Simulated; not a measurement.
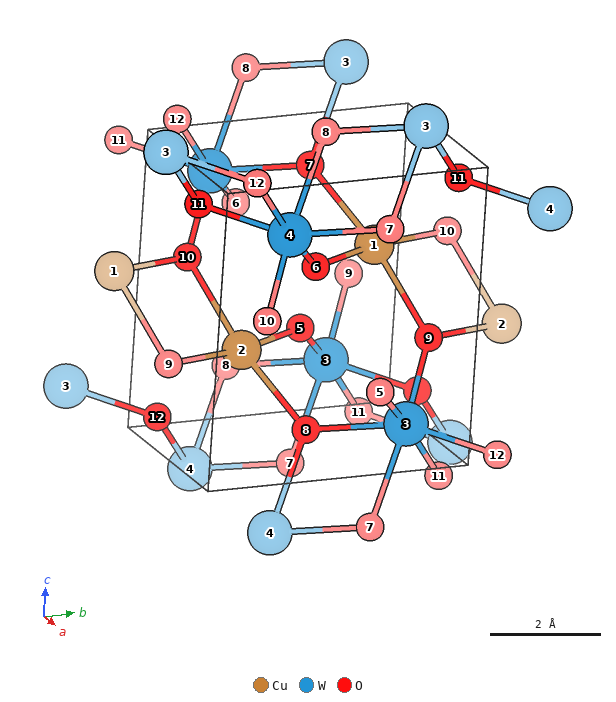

The structure as given in the input (ball-and-stick view of the cell of the calculation, seen slightly off an axis; neighbours outside the cell are drawn fainter; atoms are numbered from 1 in the order of the input).

Run report: CuWO₄, geometry relaxation (part 1 of 3)

System: CuWO₄ (12 atoms in the cell).
Method: DFT PBE, scalar-relativistic, plane waves, PAW, spin-polarised.

The structure derives from an entry of the Crystallography Open Database. Figures and captions count atoms from 1; the log counts them from 0 in places.

### The program's output
```
Engine: dft, x86_64-unknown-linux-gnu
Pseudopotentials: kind: paw
Pseudopotential: Cu, paw, valence charge 19, recommended cutoff 420 eV (normal), Cu.paw
Pseudopotential: W, paw, valence charge 14, recommended cutoff 420 eV (normal), W.paw
Pseudopotential: O, paw, valence charge 6, recommended cutoff 420 eV (normal), O.paw
Functional definition: PBE
  parameter kappa = 0.804
  parameter beta = 0.06672455060314922
  exchange = pbe_x(kappa = kappa, mu = beta*pi^2/3)
  correlation = pbe_c(beta = beta)
Crystal: 12 atoms, lattice volume = 140.885 Å³
Basis set: ecut = 420 eV, 2745 PW (Γ), exchange–correlation on 72×72×90 points (8 copies of the dense FFT grid, shifted against one another)
Bands: 70, of which v1, the nominal top of the filled ones, is band 57 counted from 1 (56 counted from 0)
Symmetry: 1 space group operations
Space group: P1 (ITA 1), of the structure as read, at distance tolerance 5.2e-5 Å
Magnetic group: BNS 2.6 (UNI 6), of the structure as read, at distance tolerance 5.2e-5 Å
k-points: 76 of 144 (time reversal used)
Non-local potential: Cu, projectors of the file, l = 0: 3, l = 1: 2, l = 2: 3, l = 3: 1
Non-local potential: W, projectors of the file, l = 0: 3, l = 1: 2, l = 2: 2, l = 3: 1
Non-local potential: O, projectors of the file, l = 0: 2, l = 1: 2, l = 2: 1
PAW form: soft (Blöchl's): semilocal exchange-correlation on the pseudo side does not see the compensation charge
PAW one-centre angular grid: Cu, 590 points (default); XC on 64 Gauss nodes
PAW one-centre angular grid: W, 590 points (default); XC on 64 Gauss nodes
PAW one-centre angular grid: O, 110 points (default); XC on 64 Gauss nodes
Initial density: superposition of atomic densities (chi_scale 0.1, normalization cell, long waves kept (reshape's long-wave potential 0.18 eV rms))
Starting moments: Σ|m| = 1.24 μB on 2 of 12 sites
Starting magnetic order: antiferromagnet; an inversion exchanges its spin sublattices: spin-degenerate at every k-point
Initial wavefunctions: pseudopotential atomic-orbital guess
Functional: x = pbe(κ = 0.804, μ = 0.2195149727645171), c = pbe(β = 0.06672455060314922)
SCF iter   1: F=—  HF=-38564.765710 eV  |F-HF|=—  |Δ(HF+E_count)|=         —  Δρ=7.75e-2 (↑7.75e-2 ↓7.75e-2)  dr2=3.71e1  dr2_m=1.21e0  M=-0.000 μB ∫|m|=0.362 μB  β_m=0.30  ethr=3.10e-3  ⟨swp⟩=5.9  Hψ=36628  notcnv=0  defer=191
preconditioner: auto → Kerker (q_TF=auto, 2.634 Å⁻¹)  [metal: Δε(μ)=0.005 eV  Ē_g=12.557 eV  σ=0.050 eV  W_gap=0.06  n_scr=38 (ndim 8)  ℏωp=28.3 eV  f_vac=0.029  D(μ)=5.36/eV (n_scr^D=38)]
spin=Collinear: Kerker preconditioning applied to the charge; magnetization (m = ρ↑ − ρ↓) channel mixes plain (no charge-response kernel on spin).
SCF iter   2: F=—  HF=-38559.788231 eV  |F-HF|=—  |Δ(HF+E_count)|=    4.98e0  Δρ=3.42e-2 (↑3.42e-2 ↓3.42e-2)  dr2=7.85e0  dr2_m=1.15e-1  M=0.000 μB ∫|m|=0.917 μB  β_m=0.30  ethr=3.10e-3  ⟨swp⟩=3.0  Hψ=22788  notcnv=0  defer=844
SCF iter   3: F=—  HF=-38558.631690 eV  |F-HF|=—  |Δ(HF+E_count)|=    1.16e0  Δρ=1.97e-2 (↑1.97e-2 ↓1.97e-2)  dr2=2.42e0  dr2_m=6.30e-2  M=0.000 μB ∫|m|=0.933 μB  β_m=0.30  ethr=3.10e-3  ⟨swp⟩=2.1  Hψ=16022  notcnv=0  defer=846
SCF iter   4: F=—  HF=-38558.504530 eV  |F-HF|=—  |Δ(HF+E_count)|=   1.27e-1  Δρ=1.45e-2 (↑1.45e-2 ↓1.45e-2)  dr2=6.63e-1  dr2_m=4.66e-2  M=-0.000 μB ∫|m|=1.162 μB  β_m=1.00  ethr=2.12e-3  ⟨swp⟩=2.2  Hψ=13124  notcnv=0  defer=876
SCF iter   5: F=—  HF=-38558.645049 eV  |F-HF|=—  |Δ(HF+E_count)|=   1.41e-1  Δρ=1.05e-2 (↑1.02e-2 ↓1.05e-2)  dr2=2.20e-1  dr2_m=7.20e-2  M=0.000 μB ∫|m|=1.439 μB  β_m=1.00  ethr=5.82e-4  ⟨swp⟩=2.0  Hψ=16846  notcnv=0  defer=892
SCF iter   6: F=—  HF=-38558.672130 eV  |F-HF|=—  |Δ(HF+E_count)|=   2.71e-2  Δρ=6.81e-3 (↑6.81e-3 ↓6.50e-3)  dr2=1.58e-1  dr2_m=1.14e-2  M=-0.000 μB ∫|m|=1.545 μB  β_m=1.00  ethr=1.93e-4  ⟨swp⟩=2.5  Hψ=18688  notcnv=0  defer=894
SCF iter   7: F=—  HF=-38558.661940 eV  |F-HF|=—  |Δ(HF+E_count)|=   1.02e-2  Δρ=2.20e-3 (↑2.20e-3 ↓2.00e-3)  dr2=1.85e-2  dr2_m=2.67e-4  M=0.000 μB ∫|m|=1.567 μB  β_m=0.30  ethr=1.38e-4  ⟨swp⟩=2.7  Hψ=15677  notcnv=0  defer=894
Mixer restart at iter 7: flushing history
spin-set hold released at iteration 7 (site moments contracting): the magnetisation degrees of freedom join the quasi-Newton model from the next iteration; the mixer history was flushed
SCF iter   8: F=—  HF=-38558.694936 eV  |F-HF|=—  |Δ(HF+E_count)|=   3.30e-2  Δρ=1.67e-3 (↑1.67e-3 ↓1.34e-3)  dr2=8.27e-3  dr2_m=1.44e-3  M=-0.000 μB ∫|m|=1.601 μB  β_m=0.65  ethr=1.62e-5  ⟨swp⟩=2.0  Hψ=17130  notcnv=0  defer=894
SCF iter   9: F=—  HF=-38558.747411 eV  |F-HF|=—  |Δ(HF+E_count)|=   5.25e-2  Δρ=4.61e-3 (↑4.61e-3 ↓3.76e-3)  dr2=6.31e-2  dr2_m=1.35e-3  M=0.000 μB ∫|m|=1.644 μB  β_m=0.54  ethr=7.25e-6  ⟨swp⟩=2.0  Hψ=19449  notcnv=0  defer=894
SCF iter  10: F=—  HF=-38558.738489 eV  |F-HF|=—  |Δ(HF+E_count)|=   8.92e-3  Δρ=2.00e-3 (↑2.00e-3 ↓4.67e-4)  dr2=4.99e-3  dr2_m=1.28e-3  M=0.000 μB ∫|m|=1.685 μB  β_m=0.55  ethr=7.25e-6  ⟨swp⟩=2.0  Hψ=20870  notcnv=0  defer=894
SCF iter  11: F=—  HF=-38558.738451 eV  |F-HF|=—  |Δ(HF+E_count)|=   3.81e-5  Δρ=1.23e-3 (↑5.77e-4 ↓1.23e-3)  dr2=1.95e-3  dr2_m=5.94e-4  M=0.000 μB ∫|m|=1.689 μB  β_m=0.54  ethr=4.37e-6  ⟨swp⟩=2.0  Hψ=19260  notcnv=0  defer=894
SCF iter  12: F=—  HF=-38558.738431 eV  |F-HF|=—  |Δ(HF+E_count)|=   1.98e-5  Δρ=3.46e-4 (↑3.46e-4 ↓2.18e-4)  dr2=5.27e-4  dr2_m=3.83e-5  M=0.000 μB ∫|m|=1.687 μB  β_m=0.56  ethr=1.71e-6  ⟨swp⟩=2.0  Hψ=18044  notcnv=0  defer=894
SCF iter  13: F=—  HF=-38558.738477 eV  |F-HF|=—  |Δ(HF+E_count)|=   4.54e-5  Δρ=1.63e-4 (↑1.63e-4 ↓1.40e-4)  dr2=2.50e-4  dr2_m=2.03e-6  M=0.000 μB ∫|m|=1.689 μB  β_m=0.78  ethr=4.62e-7  ⟨swp⟩=2.6  Hψ=16470  notcnv=0  defer=894
SCF iter  14: F=—  HF=-38558.738504 eV  |F-HF|=—  |Δ(HF+E_count)|=   2.71e-5  Δρ=1.41e-4 (↑1.16e-4 ↓1.41e-4)  dr2=3.69e-5  dr2_m=1.46e-5  M=0.000 μB ∫|m|=1.690 μB  β_m=0.89  ethr=2.19e-7  ⟨swp⟩=2.0  Hψ=14746  notcnv=0  defer=894
SCF iter  15: F=—  HF=-38558.738508 eV  |F-HF|=—  |Δ(HF+E_count)|=   4.32e-6  Δρ=1.22e-4 (↑1.22e-4 ↓9.35e-5)  dr2=5.16e-5  dr2_m=2.59e-6  M=0.000 μB ∫|m|=1.689 μB  β_m=0.95  ethr=3.24e-8  ⟨swp⟩=2.4  Hψ=14716  notcnv=0  defer=894
SCF iter  16: F=—  HF=-38558.738502 eV  |F-HF|=—  |Δ(HF+E_count)|=   6.41e-6  Δρ=2.90e-5 (↑2.86e-5 ↓2.90e-5)  dr2=4.12e-6  dr2_m=2.65e-8  M=0.000 μB ∫|m|=1.689 μB  β_m=0.76  ethr=3.24e-8  ⟨swp⟩=2.0  Hψ=14501  notcnv=0  defer=894
SCF iter  17: F=—  HF=-38558.738501 eV  |F-HF|=—  |Δ(HF+E_count)|=   6.21e-7  Δρ=2.35e-5 (↑2.35e-5 ↓1.73e-5)  dr2=1.45e-6  dr2_m=4.97e-8  M=0.000 μB ∫|m|=1.689 μB  β_m=0.81  ethr=3.61e-9  ⟨swp⟩=2.0  Hψ=15721  notcnv=0  defer=894
SCF iter  18: F=—  HF=-38558.738501 eV  |F-HF|=—  |Δ(HF+E_count)|=   2.13e-8  Δρ=1.08e-5 (↑1.08e-5 ↓8.96e-6)  dr2=4.46e-7  dr2_m=1.22e-8  M=0.000 μB ∫|m|=1.689 μB  β_m=0.90  ethr=1.27e-9  ⟨swp⟩=2.1  Hψ=12049  notcnv=0  defer=894
SCF iter  19: F=-38558.738501 eV  HF=-38558.738501 eV  |F-HF|=3.83e-8  |Δ(HF+E_count)|=   2.10e-8  Δρ=3.47e-6 (↑2.63e-6 ↓3.47e-6)  dr2=8.71e-8  dr2_m=7.44e-10  M=0.000 μB ∫|m|=1.689 μB  ethr=8.77e-11  ⟨swp⟩=9.8  Hψ=46008  notcnv=0
SCF 1 converged in 19 iterations: F = -38558.738501 eV  dr2 = 8.71e-8
  greatest PAW one-centre occupation: 1.000 electrons in one spin orbital (limit 2), on the Cu atom at site 1 (counted from 0), in its partial waves of l = 0
relax step   1: F+E_penalty+E_count = -38558.73850095 eV  Δ(F+E_penalty+E_count) = +0.000e0 eV  max|allowed force component| = 3.640e-1 eV/Å  Δτ_max = 0.0000 Å  P = +4.479 GPa  Ω = 140.885 Å³  fix = [volume]  reactions: volume +4.479 GPa  (19 SCF iters, dr2 threshold 1.00e-7 eV, accepted)
Basis set: ecut = 420 eV, 2749 PW (Γ), exchange–correlation on 72×72×90 points (8 copies of the dense FFT grid, shifted against one another)
Initial density: handed on by an earlier stage of this run
Starting moments: Σ|m| = 1.24 μB on 2 of 12 sites; this step starts from the density that it was given
Initial wavefunctions: those handed on with the density
iter 1 solved again at ethr=6.02e-6 eV; its pass at ethr=3.10e-3 eV (dr2=6.86e-3 eV) is discarded
SCF iter   1: F=—  HF=-38558.764319 eV  |F-HF|=—  |Δ(HF+E_count)|=         —  Δρ=1.37e-3 (↑1.36e-3 ↓1.37e-3)  dr2=6.66e-3  dr2_m=1.32e-4  M=0.000 μB ∫|m|=1.686 μB  β_m=0.30  ethr=6.02e-6  ⟨swp⟩=2.6  Hψ=42847  notcnv=0
preconditioner: auto → Resta (q_TF=auto, 2.634 Å⁻¹)  ε∞=7.6  [insulator: Δε(μ)=0.563 eV  Ē_g=11.009 eV  σ=0.050 eV  W_gap=1.00  n_scr=38 (ndim 8)  ℏωp=28.3 eV  f_vac=0.081  D(μ)=0.00/eV (n_scr^D=0)  ε∞_Penn≈7.6]
spin=Collinear: Resta preconditioning applied to the charge; magnetization (m = ρ↑ − ρ↓) channel mixes plain (no charge-response kernel on spin).
SCF iter   2: F=—  HF=-38558.763621 eV  |F-HF|=—  |Δ(HF+E_count)|=   6.98e-4  Δρ=9.30e-4 (↑9.30e-4 ↓9.30e-4)  dr2=2.94e-3  dr2_m=6.39e-5  M=0.000 μB ∫|m|=1.688 μB  β_m=0.56  ethr=5.84e-6  ⟨swp⟩=1.0  Hψ=10640  notcnv=0
SCF iter   3: F=—  HF=-38558.763274 eV  |F-HF|=—  |Δ(HF+E_count)|=   3.47e-4  Δρ=4.71e-4 (↑4.63e-4 ↓4.71e-4)  dr2=7.82e-4  dr2_m=2.20e-5  M=0.000 μB ∫|m|=1.686 μB  β_m=0.48  ethr=2.58e-6  ⟨swp⟩=2.0  Hψ=15191  notcnv=0
SCF iter   4: F=—  HF=-38558.763147 eV  |F-HF|=—  |Δ(HF+E_count)|=   1.27e-4  Δρ=1.74e-4 (↑1.69e-4 ↓1.74e-4)  dr2=1.16e-4  dr2_m=4.55e-6  M=0.000 μB ∫|m|=1.689 μB  β_m=0.47  ethr=6.86e-7  ⟨swp⟩=2.4  Hψ=16200  notcnv=0
SCF iter   5: F=—  HF=-38558.763138 eV  |F-HF|=—  |Δ(HF+E_count)|=   9.14e-6  Δρ=6.33e-5 (↑6.33e-5 ↓6.29e-5)  dr2=2.05e-5  dr2_m=6.77e-8  M=0.000 μB ∫|m|=1.688 μB  β_m=0.57  ethr=1.02e-7  ⟨swp⟩=2.1  Hψ=12993  notcnv=0
SCF iter   6: F=—  HF=-38558.763141 eV  |F-HF|=—  |Δ(HF+E_count)|=   3.24e-6  Δρ=2.98e-5 (↑2.98e-5 ↓2.41e-5)  dr2=2.95e-6  dr2_m=7.96e-8  M=0.000 μB ∫|m|=1.688 μB  β_m=0.75  ethr=1.80e-8  ⟨swp⟩=3.0  Hψ=20757  notcnv=0
SCF iter   7: F=—  HF=-38558.763143 eV  |F-HF|=—  |Δ(HF+E_count)|=   2.20e-6  Δρ=4.68e-5 (↑3.14e-5 ↓4.68e-5)  dr2=5.84e-6  dr2_m=1.97e-7  M=0.000 μB ∫|m|=1.688 μB  β_m=0.58  ethr=1.05e-9  ⟨swp⟩=6.1  Hψ=40772  notcnv=0  recentre
SCF iter   8: F=-38558.763142 eV  HF=-38558.763143 eV  |F-HF|=7.10e-7  |Δ(HF+E_count)|=   5.66e-7  Δρ=1.78e-5 (↑1.78e-5 ↓1.16e-5)  dr2=8.84e-7  dr2_m=2.74e-8  M=0.000 μB ∫|m|=1.688 μB  ethr=1.05e-9  ⟨swp⟩=2.0  Hψ=37685  notcnv=0
SCF 2 converged in 8 iterations: F = -38558.763142 eV  dr2 = 8.84e-7
  greatest PAW one-centre occupation: 1.000 electrons in one spin orbital (limit 2), on the Cu atom at site 0 (counted from 0), in its partial waves of l = 0
relax step   2: F+E_penalty+E_count = -38558.76314182 eV  Δ(F+E_penalty+E_count) = -2.464e-2 eV  max|allowed force component| = 8.588e-2 eV/Å  Δτ_max = 0.0209 Å  P = +2.015 GPa  Ω = 140.885 Å³  energy of the carried Pulay correction = +4.207e-16 eV  fix = [volume]  reactions: volume +2.015 GPa  (8 SCF iters, dr2 threshold 1.20e-6 eV, accepted)
[... from here on the SCF iterations and repeated set-up lines of each step are left out, up to the last step ...]
SCF 3 converged in 7 iterations: F = -38558.767326 eV  dr2 = 3.10e-7
relax step   3: F+E_penalty+E_count = -38558.76732628 eV  Δ(F+E_penalty+E_count) = -4.184e-3 eV  max|allowed force component| = 5.516e-2 eV/Å  Δτ_max = 0.0139 Å  P = +1.325 GPa  Ω = 140.885 Å³  energy of the carried Pulay correction = +4.207e-16 eV  fix = [volume]  reactions: volume +1.325 GPa  (7 SCF iters, dr2 threshold 6.11e-7 eV, accepted)
SCF 4 converged in 8 iterations: F = -38558.768603 eV  dr2 = 5.92e-8
relax step   4: F+E_penalty+E_count = -38558.76860296 eV  Δ(F+E_penalty+E_count) = -1.277e-3 eV  max|allowed force component| = 3.433e-2 eV/Å  Δτ_max = 0.0118 Å  P = +0.986 GPa  Ω = 140.885 Å³  energy of the carried Pulay correction = +2.103e-16 eV  fix = [volume]  reactions: volume +0.986 GPa  (8 SCF iters, dr2 threshold 1.90e-7 eV, accepted)
SCF 5 converged in 8 iterations: F = -38558.768891 eV  dr2 = 1.55e-8
relax step   5: F+E_penalty+E_count = -38558.76889141 eV  Δ(F+E_penalty+E_count) = -2.885e-4 eV  max|allowed force component| = 2.054e-2 eV/Å  Δτ_max = 0.0035 Å  P = +0.984 GPa  Ω = 140.885 Å³  energy of the carried Pulay correction = +2.103e-16 eV  fix = [volume]  reactions: volume +0.984 GPa  (8 SCF iters, dr2 threshold 7.36e-8 eV, accepted)
SCF 6 converged in 8 iterations: F = -38558.768996 eV  dr2 = 2.04e-8
relax step   6: F+E_penalty+E_count = -38558.76899647 eV  Δ(F+E_penalty+E_count) = -1.051e-4 eV  max|allowed force component| = 1.303e-2 eV/Å  Δτ_max = 0.0025 Å  P = +1.012 GPa  Ω = 140.885 Å³  fix = [volume]  reactions: volume +1.012 GPa  (8 SCF iters, dr2 threshold 2.64e-8 eV, accepted)
SCF 7 converged in 10 iterations: F = -38558.768908 eV  dr2 = 6.89e-10
relax step   7: F+E_penalty+E_count = -38558.76890792 eV  Δ(F+E_penalty+E_count) = +8.854e-5 eV  max|allowed force component| = 3.683e-2 eV/Å  Δτ_max = 0.0043 Å  P = +0.983 GPa  Ω = 140.885 Å³  energy of the carried Pulay correction = +4.207e-16 eV  fix = [volume]  (10 SCF iters, dr2 threshold 1.06e-8 eV, rejected (line search))
SCF 8 converged in 10 iterations: F = -38558.769056 eV  dr2 = 3.02e-10
relax step   8: F+E_penalty+E_count = -38558.76905561 eV  Δ(F+E_penalty+E_count) = -5.915e-5 eV  max|allowed force component| = 8.304e-3 eV/Å  Δτ_max = 0.0021 Å  P = +1.016 GPa  Ω = 140.885 Å³  energy of the carried Pulay correction = +2.103e-16 eV  fix = [volume]  reactions: volume +1.016 GPa  (10 SCF iters, accepted)
SCF 9 converged in 8 iterations: F = -38558.770412 eV  dr2 = 1.37e-10
relax step   9: F+E_penalty+E_count = -38558.77041157 eV  Δ(F+E_penalty+E_count) = -1.356e-3 eV  max|allowed force component| = 8.609e-3 eV/Å  Δτ_max = 0.0000 Å  P = +1.027 GPa  Ω = 140.885 Å³  fix = [volume]  reactions: volume +1.027 GPa  stress off target by 1.11e-1 GPa on what of the cell is left free  SCF on the basis re-selected at this cell (its energy is not comparable with the rows above)  (8 SCF iters)
SCF 10 converged in 9 iterations: F = -38558.769935 eV  dr2 = 1.44e-8
relax step  10: F+E_penalty+E_count = -38558.76993501 eV  Δ(F+E_penalty+E_count) = +4.766e-4 eV  max|allowed force component| = 5.729e-2 eV/Å  Δτ_max = 0.0057 Å  P = +0.577 GPa  Ω = 140.885 Å³  energy of the carried Pulay correction = +4.835e-5 eV  fix = [volume]  (9 SCF iters, dr2 threshold 3.08e-8 eV, rejected (line search))
SCF 11 converged in 12 iterations: F = -38558.770539 eV  dr2 = 7.34e-11
relax step  11: F+E_penalty+E_count = -38558.77053855 eV  Δ(F+E_penalty+E_count) = -1.270e-4 eV  max|allowed force component| = 1.143e-2 eV/Å  Δτ_max = 0.0029 Å  P = +0.917 GPa  Ω = 140.885 Å³  energy of the carried Pulay correction = +2.335e-5 eV  fix = [volume]  reactions: volume +0.917 GPa  (12 SCF iters, accepted)
SCF 12 converged in 6 iterations: F = -38558.770558 eV  dr2 = 4.15e-9
```

The PBE fixed-volume relaxation behind this (12 atoms in its input) took 2.6 min of wall time on 8 threads of Intel Xeon 6975P-C (Granite Rapids), with a peak memory of 1.6 GiB. Command: `dft run input.yaml --threads 8 --pin off --max-ram 22528MiB --backend cpu --events-out ev --progress --plain --runs-dir out`. The host was shared, so the time is rough. The program was a development build.
